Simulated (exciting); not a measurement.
# Core excitons at the Br K edge of TlBr

Aim: the Br K absorption edge of TlBr with the electron–hole interaction treated explicitly, and what each term of the kernel does.

Program: exciting sodium. Level of theory: X-ray absorption, core-level Bethe-Salpeter equation, exchange and statically screened direct term, Tamm-Dancoff, all-electron LAPW+lo LDA. Results are calculated unless marked as measured.

### Step 1. Starting point

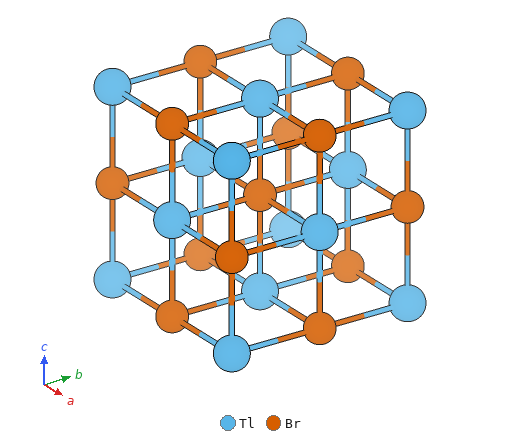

The starting structure, seen from a free direction (thallium blue, bromine orange). This picture shows the conventional cell, with its axes. Some periodic images of atoms are drawn too.

As a file:

```cif
data_structure
_symmetry_space_group_name_H-M 'P 1'
_symmetry_Int_Tables_number 1
_cell_length_a 4.7264
_cell_length_b 4.7264
_cell_length_c 4.7264
_cell_angle_alpha 60.000
_cell_angle_beta 60.000
_cell_angle_gamma 60.000
_cell_volume 74.66
loop_
_atom_site_label
_atom_site_type_symbol
_atom_site_fract_x
_atom_site_fract_y
_atom_site_fract_z
_atom_site_occupancy
Tl1 Tl 0.00000 0.00000 0.00000 1
Br2 Br 0.50000 0.50000 0.50000 1
```

Differences between curves are given as r.m.s. difference over r.m.s. height.

### Step 2. The self-consistent potential

The species files are the program's own, with muffin-tin radii set in the input.

input.xml reads:

```
<input>
  <title>TlBr</title>
  <structure speciespath="." autormt="false" epslat="1.0e-5">
    <crystal>
      <basevect>0.0000000000 6.3155436289 6.3155436289</basevect>
      <basevect>6.3155436289 0.0000000000 6.3155436289</basevect>
      <basevect>6.3155436289 6.3155436289 0.0000000000</basevect>
    </crystal>
    <species speciesfile="Tl.xml" rmt="2.300">
      <atom coord="0.0000000000 0.0000000000 0.0000000000"/>
    </species>
    <species speciesfile="Br.xml" rmt="2.300">
      <atom coord="0.5000000000 0.5000000000 0.5000000000"/>
    </species>
  </structure>
  <groundstate do="fromscratch" xctype="LDA_PW" ngridk="4 4 4" rgkmax="7" gmaxvr="14" nempty="8" swidth="0.001" maxscl="100" epsengy="1e-5"/>
</input>
```

Run with:

```sh
$ OMP_NUM_THREADS=1 mpirun -n 4 exciting
```

Numbers of over 12 decimals in the logs are rounded to 6 here.

What it wrote:

```text
EXCITING SODIUM started
********************************************************************************
* Ground-state run starting from atomic densities                              *
********************************************************************************
+ Starting initialization                                                      +
[... lattice and species ...]
 Spin treatment                             :    spin-unpolarised
 Number of Bravais lattice symmetries       :      48
[...]
+ Self-consistent loop stopped                                                 +
 STATE.OUT is written
********************************************************************************
* Groundstate module stopped                                                   *
********************************************************************************
 Total time spent (seconds)                 :        31.18
- CAUTION! Warnings have been written in file WARNING.OUT !                    -
| EXCITING SODIUM stopped                                                      =
[key lines of the parts left out:]
Total energy                               :    -22880.96242616
Fermi energy                               :         0.07844345
```

Wall time 33 s (4 MPI ranks of Intel Xeon at 2.70GHz, shared host).

The warnings file holds hints only, no warning.

The mesh shows a gap of 1.96 eV. Core levels (Dirac, from the valence top):

```csv
atom,level,energy (eV)
Br,2s1/2,-1722.6
Br,2p1/2,-1552.0
Br,2p3/2,-1504.6
Br,3s1/2,-229.9
Br,3p1/2,-170.6
Br,3p3/2,-163.8
```

### Step 3. A richer basis for the empty states

Each species file gets more local orbitals, built from u and its energy derivative at 0.15 Ha and u at 0.9 Ha.

input.xml is that of step 2.

SPECIES.xml, added lines reads:

```
<lo l="L">  <!-- L = 0, 1, 2, and 3 from Cs on -->
  <wf matchingOrder="0" trialEnergy="0.1500" searchE="false"/>
  <wf matchingOrder="1" trialEnergy="0.1500" searchE="false"/>
  <wf matchingOrder="0" trialEnergy="0.9000" searchE="false"/>
</lo>
```

Run with:

```sh
$ OMP_NUM_THREADS=1 mpirun -n 4 exciting
```

What it wrote:

```text
EXCITING SODIUM started
********************************************************************************
* Ground-state run starting from atomic densities                              *
********************************************************************************
+ Starting initialization                                                      +
[... lattice and species ...]
 Spin treatment                             :    spin-unpolarised
 Number of Bravais lattice symmetries       :      48
[...]
+ Self-consistent loop stopped                                                 +
 STATE.OUT is written
********************************************************************************
* Groundstate module stopped                                                   *
********************************************************************************
 Total time spent (seconds)                 :        32.10
- CAUTION! Warnings have been written in file WARNING.OUT !                    -
| EXCITING SODIUM stopped                                                      =
[key lines of the parts left out:]
Total energy                               :    -22880.96270308
Fermi energy                               :         0.07860980
```

It took 33 s on 4 MPI ranks.

Against the first ground state the total energy moves by -4 meV an atom and the gap by 0.00 eV.

### Step 4. Screening, kernels and BSE for Br atom 2

The absorber has 6 Tl at 3.34 Å (octahedral, site symmetry m-3m).

input.xml: that of step 3 with these lines changed.

```diff
@@ -15,3 +15,20 @@
   </structure>
-  <groundstate do="fromscratch" xctype="LDA_PW" ngridk="4 4 4" rgkmax="7" gmaxvr="14" nempty="8" swidth="0.001" maxscl="100" epsengy="1e-5"/>
+  <groundstate do="skip" xctype="LDA_PW" ngridk="4 4 4" rgkmax="7" gmaxvr="14" nempty="8" swidth="0.001" maxscl="100" epsengy="1e-5"/>
+  <xs xstype="BSE" ngridk="4 4 4" ngridq="4 4 4" vkloff="0.097 0.273 0.493" rgkmax="7" nempty="31" gqmax="3" lmaxapwwf="5" lmaxemat="2" broad="0.04630" tevout="true">
+    <energywindow intv="487.818 489.435" points="439"/>
+    <screening screentype="full" nempty="53"/>
+    <BSE xas="true" xasspecies="2" xasatom="1" xasedge="K" bsetype="singlet" nstlxas="1 27"/>
+    <qpointset>
+      <qpoint>0 0 0</qpoint>
+    </qpointset>
+    <plan>
+      <doonly task="xsgeneigvec"/>
+      <doonly task="writepmatxs"/>
+      <doonly task="scrgeneigvec"/>
+      <doonly task="scrwritepmat"/>
+      <doonly task="screen"/>
+      <doonly task="scrcoulint"/>
+      <doonly task="exccoulint"/>
+    </plan>
+  </xs>
 </input>
```

input.xml for the last start (plan only) reads:

```
  <plan>
    <doonly task="bse"/>
  </plan>
```

Run with:

```sh
$ OMP_NUM_THREADS=1 mpirun -n 4 exciting
$ OMP_NUM_THREADS=4 exciting
```

What it wrote:

```text
| EXCITING SODIUM started for task xsgeneigvec ( 301)                          =
One-shot GS runs for BSE calculations
One-shot GS runs for k+qmt/2 grids
Info(xsgeneigvec): Generating eigenvectors for Q-point      1
Info(xsgeneigvec): Generation of eigenvectors finished
| EXCITING SODIUM started for task writepmatxs ( 320)                          =
Info(writepmatxs): Momentum matrix elements finished
| EXCITING SODIUM started for task scrgeneigvec ( 401)                         =
One-shot GS runs for BSE calculations
One-shot GS runs for k+qmt/2 grids
[...]
Info(setup_bse_block): Setting up RR part of hamiltonian
Info(setup_bse_block): Singlet spin state
Info(bse): Diagonalizing RR Hamiltonian (TDA)
Info(bse): Invoking Lapack routine ZHEEVR
      3456 eigen solutions found in the interval:
         i1=       1 i2=    3456
Info(bse): Writing excition energies and oscillator strengths to text file.
Info(makespectrum_dist): Making spectrum using formula for coupling with time reversed AR basis.
Info(makespectrum_dist): Using formalism for vanishing momentum transfer.
Info(writederived): Writing quantities derived from the macroscopic dielectric function.
Info(bselauncher): Spectrum finished for iqmt=  1
Info(bselauncher): All done for BSE type singlet
```

It took 23 min on 4 MPI ranks.

Wall time by task: xsgeneigvec 8.9 s, writepmatxs 12 s, scrgeneigvec 5.2 s, scrwritepmat 6 s, screen 78 s, scrcoulint 5 min, exccoulint 15 min, bse 54 s.

The Br K spectrum of Br atom 2 (energy from the Kohn–Sham onset, core level to the lowest empty state found on the meshes used, 13286.19 eV; the ground-state mesh sets it, and the shifted mesh has its lowest transition 0.32 eV above it; Im ε scaled to the maximum of the singlet run; cut below the end of the band set):

```csv
E (eV),Im ε
-8.0,0.03
-7.0,0.04
-6.0,0.05
-5.0,0.06
-4.0,0.08
-3.0,0.12
-2.0,0.19
-1.0,0.35
0.0,0.69
1.0,0.99
2.0,0.84
3.0,0.48
4.0,0.30
5.0,0.25
6.0,0.28
7.0,0.34
8.0,0.44
9.0,0.55
10.0,0.60
11.0,0.54
12.0,0.49
13.0,0.48
14.0,0.50
15.0,0.52
16.0,0.51
17.0,0.44
18.0,0.37
19.0,0.33
20.0,0.29
21.0,0.28
```

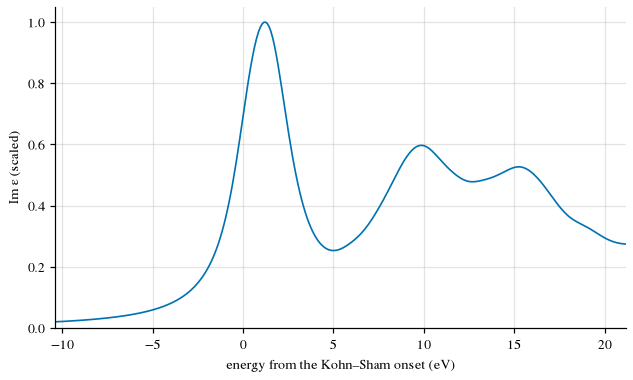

The Br K edge of Br atom 2.

Maxima (height): 1.2 eV (1.00), 9.9 eV (0.60) and 15.3 eV (0.53).

The Hamiltonian has 3456 rows. The lowest groups of eigenvalues and the brightest ones, on the scale above (the program counts from the shifted mesh's onset, 0.32 eV higher). Core spinors bring spin-forbidden partners, so dark means forbidden by spin or by symmetry, and the shifted mesh splits states that symmetry would keep together:

```csv
energy (eV),states within 10 meV,relative strength
-0.420,2,0.021
-0.118,2,0.0032
-0.103,4,0.021
0.056,2,0.60
0.233,4,0.24
0.254,4,0.53
0.397,2,0.67
0.572,4,0.67
1.207,4,1.00
1.406,2,0.98
1.451,2,0.71
1.552,2,0.97
1.705,4,0.99
```

### Step 5. Independent particles

input.xml: that of step 4 with these lines changed.

```diff
@@ -19,3 +19,3 @@
     <screening screentype="full" nempty="53"/>
-    <BSE xas="true" xasspecies="2" xasatom="1" xasedge="K" bsetype="singlet" nstlxas="1 27"/>
+    <BSE xas="true" xasspecies="2" xasatom="1" xasedge="K" bsetype="IP" nstlxas="1 27"/>
     <qpointset>
@@ -24,9 +24,3 @@
     <plan>
-      <doonly task="xsgeneigvec"/>
-      <doonly task="writepmatxs"/>
-      <doonly task="scrgeneigvec"/>
-      <doonly task="scrwritepmat"/>
-      <doonly task="screen"/>
-      <doonly task="scrcoulint"/>
-      <doonly task="exccoulint"/>
+      <doonly task="bse"/>
     </plan>
```

Run with:

```sh
$ OMP_NUM_THREADS=4 exciting
```

What it wrote:

```text
| EXCITING SODIUM started for task bse ( 445)                                  =
Info(bselauncher): Init time:    1.633180
Info(bselauncher): Setting up and diagonalizing BSE Hamiltonian.
Info(bselauncher): Using momentum transfer vectors from list :   1 to  1
Info(bselauncher): Distributing qmt-points over   1 processes.
Info(bselauncher): BSE type: IP
Info(bselauncher): Momentum transfer list index: iqmt=  1
Info(bselauncher): Momentum transfer: vqmtl=   0.000   0.000   0.000
Info(bse): Inspecting occupations...
Info(setranges_modxs): Number of non-reduced k-points:       64
[...]
highest unoccupied state:  45
  Opening gap with a scissor of:      0.000/H      0.000/eV
Info(select_transitions): Number of participating transitions:    3456
Info(bse): Selecting transitions...
Info(bse):bsegap (eV): 13286.515366
Info(bse): IP requested, nothing much to do
Info(bse): Writing excition energies and oscillator strengths to text file.
Info(makespectrum_dist): Making spectrum using formula for coupling with time reversed AR basis.
Info(makespectrum_dist): Using formalism for vanishing momentum transfer.
Info(writederived): Writing quantities derived from the macroscopic dielectric function.
Info(bselauncher): Spectrum finished for iqmt=  1
Info(bselauncher): All done for BSE type IP
```

The job ended after 3 s (4 threads).

Maxima (height): 2.8 eV (0.78), 11.4 eV (0.53) and 16.9 eV (0.61). Against the singlet run the r.m.s. difference is 44 %. Moving the earlier curve by +1.7 eV leaves 20 %. The highest maximum lies at 2.8 eV (0.78), against 1.2 eV (1.00).

### Step 6. Exchange alone

input.xml: that of step 5 with these lines changed.

```diff
@@ -19,3 +19,3 @@
     <screening screentype="full" nempty="53"/>
-    <BSE xas="true" xasspecies="2" xasatom="1" xasedge="K" bsetype="IP" nstlxas="1 27"/>
+    <BSE xas="true" xasspecies="2" xasatom="1" xasedge="K" bsetype="RPA" nstlxas="1 27"/>
     <qpointset>
```

Run with:

```sh
$ OMP_NUM_THREADS=4 exciting
```

What it wrote:

```text
| EXCITING SODIUM started for task bse ( 445)                                  =
Info(bselauncher): Init time:    1.667504
Info(bselauncher): Setting up and diagonalizing BSE Hamiltonian.
Info(bselauncher): Using momentum transfer vectors from list :   1 to  1
Info(bselauncher): Distributing qmt-points over   1 processes.
Info(bselauncher): BSE type: RPA
Info(bselauncher): Momentum transfer list index: iqmt=  1
Info(bselauncher): Momentum transfer: vqmtl=   0.000   0.000   0.000
Info(bse): Inspecting occupations...
Info(setranges_modxs): Number of non-reduced k-points:       64
[...]
Info(setup_bse_block): Setting up RR part of hamiltonian
Info(setup_bse_block): Using RPA approximation
Info(bse): Diagonalizing RR Hamiltonian (TDA)
Info(bse): Invoking Lapack routine ZHEEVR
      3456 eigen solutions found in the interval:
         i1=       1 i2=    3456
Info(bse): Writing excition energies and oscillator strengths to text file.
Info(makespectrum_dist): Making spectrum using formula for coupling with time reversed AR basis.
Info(makespectrum_dist): Using formalism for vanishing momentum transfer.
Info(writederived): Writing quantities derived from the macroscopic dielectric function.
Info(bselauncher): Spectrum finished for iqmt=  1
Info(bselauncher): All done for BSE type RPA
```

Wall time 54 s (4 threads).

Maxima (height): 2.8 eV (0.78), 11.4 eV (0.53) and 16.9 eV (0.61). The spectrum is that of the independent-particle run within 1 %.

### Step 7. Coarser mesh

Changed against the first singlet run: k mesh from 4×4×4 to 2×2×2.

input.xml: that of step 6 with these lines changed.

```diff
@@ -16,6 +16,6 @@
   <groundstate do="skip" xctype="LDA_PW" ngridk="4 4 4" rgkmax="7" gmaxvr="14" nempty="8" swidth="0.001" maxscl="100" epsengy="1e-5"/>
-  <xs xstype="BSE" ngridk="4 4 4" ngridq="4 4 4" vkloff="0.097 0.273 0.493" rgkmax="7" nempty="31" gqmax="3" lmaxapwwf="5" lmaxemat="2" broad="0.04630" tevout="true">
+  <xs xstype="BSE" ngridk="2 2 2" ngridq="2 2 2" vkloff="0.097 0.273 0.493" rgkmax="7" nempty="31" gqmax="3" lmaxapwwf="5" lmaxemat="2" broad="0.04630" tevout="true">
     <energywindow intv="487.818 489.435" points="439"/>
     <screening screentype="full" nempty="53"/>
-    <BSE xas="true" xasspecies="2" xasatom="1" xasedge="K" bsetype="RPA" nstlxas="1 27"/>
+    <BSE xas="true" xasspecies="2" xasatom="1" xasedge="K" bsetype="singlet" nstlxas="1 27"/>
     <qpointset>
@@ -24,3 +24,9 @@
     <plan>
-      <doonly task="bse"/>
+      <doonly task="xsgeneigvec"/>
+      <doonly task="writepmatxs"/>
+      <doonly task="scrgeneigvec"/>
+      <doonly task="scrwritepmat"/>
+      <doonly task="screen"/>
+      <doonly task="scrcoulint"/>
+      <doonly task="exccoulint"/>
     </plan>
```

input.xml for the last start (plan only) reads:

```
  <plan>
    <doonly task="bse"/>
  </plan>
```

Run with:

```sh
$ OMP_NUM_THREADS=1 mpirun -n 4 exciting
$ OMP_NUM_THREADS=4 exciting
```

What it wrote:

```text
| EXCITING SODIUM started for task xsgeneigvec ( 301)                          =
One-shot GS runs for BSE calculations
One-shot GS runs for k+qmt/2 grids
Info(xsgeneigvec): Generating eigenvectors for Q-point      1
Info(xsgeneigvec): Generation of eigenvectors finished
| EXCITING SODIUM started for task writepmatxs ( 320)                          =
Info(writepmatxs): Momentum matrix elements finished
| EXCITING SODIUM started for task scrgeneigvec ( 401)                         =
One-shot GS runs for BSE calculations
One-shot GS runs for k+qmt/2 grids
[...]
Info(setup_bse_block): Setting up RR part of hamiltonian
Info(setup_bse_block): Singlet spin state
Info(bse): Diagonalizing RR Hamiltonian (TDA)
Info(bse): Invoking Lapack routine ZHEEVR
       432 eigen solutions found in the interval:
         i1=       1 i2=     432
Info(bse): Writing excition energies and oscillator strengths to text file.
Info(makespectrum_dist): Making spectrum using formula for coupling with time reversed AR basis.
Info(makespectrum_dist): Using formalism for vanishing momentum transfer.
Info(writederived): Writing quantities derived from the macroscopic dielectric function.
Info(bselauncher): Spectrum finished for iqmt=  1
Info(bselauncher): All done for BSE type singlet
```

It took 2.8 min on 4 MPI ranks.

These settings are cheaper. Against the singlet run the r.m.s. difference is 5 %. The first bright state moves from 0.06 to -0.47 eV. The lowest bare transition of this run lies at 0.89 eV, against 0.32. A coarse mesh samples few band energies, and it inflates the long-range part of the attraction.

```csv
E (eV),first run,this run
-8.0,0.03,0.03
-7.0,0.04,0.04
-6.0,0.05,0.05
-5.0,0.06,0.06
-4.0,0.08,0.08
-3.0,0.12,0.12
-2.0,0.19,0.20
-1.0,0.35,0.38
0.0,0.69,0.70
1.0,0.99,1.00
2.0,0.84,0.80
3.0,0.48,0.43
4.0,0.30,0.28
5.0,0.25,0.25
6.0,0.28,0.28
7.0,0.34,0.36
8.0,0.44,0.48
9.0,0.55,0.56
10.0,0.60,0.58
11.0,0.54,0.54
12.0,0.49,0.50
13.0,0.48,0.50
14.0,0.50,0.50
15.0,0.52,0.50
16.0,0.51,0.47
17.0,0.44,0.41
18.0,0.37,0.41
19.0,0.33,0.37
20.0,0.29,0.30
21.0,0.28,0.29
```

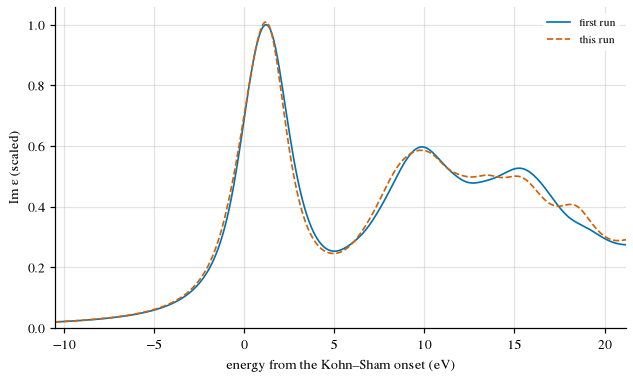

This run beside the first singlet run.

### Step 8. From independent particles to the full kernel

```csv
level,curve passes 0.15 (eV),highest maximum (eV),its height
IP,-0.5,2.8,0.78
RPA,-0.5,2.8,0.78
singlet,-2.4,1.2,1.00
```

```csv
E (eV),IP,RPA,singlet
-8.0,0.02,0.02,0.03
-7.0,0.02,0.02,0.04
-6.0,0.03,0.03,0.05
-5.0,0.03,0.03,0.06
-4.0,0.04,0.04,0.08
-3.0,0.06,0.06,0.12
-2.0,0.08,0.08,0.19
-1.0,0.12,0.12,0.35
0.0,0.21,0.21,0.69
1.0,0.37,0.37,0.99
2.0,0.62,0.62,0.84
3.0,0.77,0.77,0.48
4.0,0.51,0.51,0.30
5.0,0.30,0.30,0.25
6.0,0.24,0.24,0.28
7.0,0.24,0.24,0.34
8.0,0.28,0.28,0.44
9.0,0.36,0.36,0.55
10.0,0.45,0.45,0.60
11.0,0.52,0.52,0.54
12.0,0.52,0.52,0.49
13.0,0.50,0.50,0.48
14.0,0.51,0.51,0.50
15.0,0.54,0.54,0.52
16.0,0.59,0.59,0.51
17.0,0.61,0.61,0.44
18.0,0.57,0.57,0.37
19.0,0.52,0.52,0.33
20.0,0.49,0.49,0.29
21.0,0.44,0.44,0.28
```

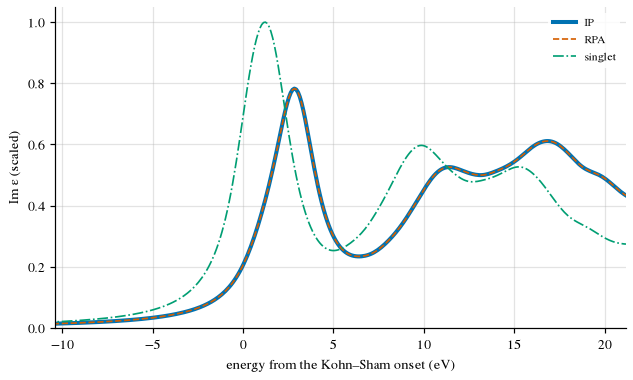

The spectrum at each level.

### Step 9. What came out

```json
{
  "absorber and edge": "Br K, atom 2",
  "surroundings": "6 Tl at 3.34 Å (octahedral, site symmetry m-3m)",
  "first bright state": "0.06 eV from the Kohn–Sham onset, on this mesh",
  "highest maximum": "1.2 eV",
  "cost of the BSE run": "23 min on 4 MPI ranks of Intel Xeon at 2.70GHz, shared host; the last task ran on as many threads"
}
```

**Reading.** Is a core exciton bound? Undecided on this mesh: the first bright state (over 5 % of the brightest) lies at 0.06 eV from the Kohn–Sham onset and at -0.27 eV from the lowest bare transition of its own mesh; weaker or dark states reach down to -0.42 eV. Exchange alone changes the independent-particle spectrum by 0.0 % r.m.s. With 64 k points the binding energies are rough, and fine structure above the first lines is partly noise of the mesh. Exchange and the short-range direct term aren't converged in the kernel cutoff. The zero comes from the unshifted 4×4×4 ground-state mesh; it is exact only where the band minimum lies on that mesh. The Kohn–Sham onset, 13286 eV, is no photon energy: the scale needs a rigid shift. No quasiparticle correction widens the gap or stretches the bands. Vibrations and energy-dependent lifetimes are left out. The structure is a Materials Project entry, computed there, and may be a hypothetical form.

[Banner, clock and machine lines of the logs are left out without a mark of their own.]

[Logs are printed without paths, hosts, clocks, repeated set-up lines and the standing remarks that a program may print on its own settings, such as how far it seeks lower states.]

[Hosts, paths, dates, database ids (printed as entryN), source tags and the programs' standing remarks are cut or masked in the printed files.]
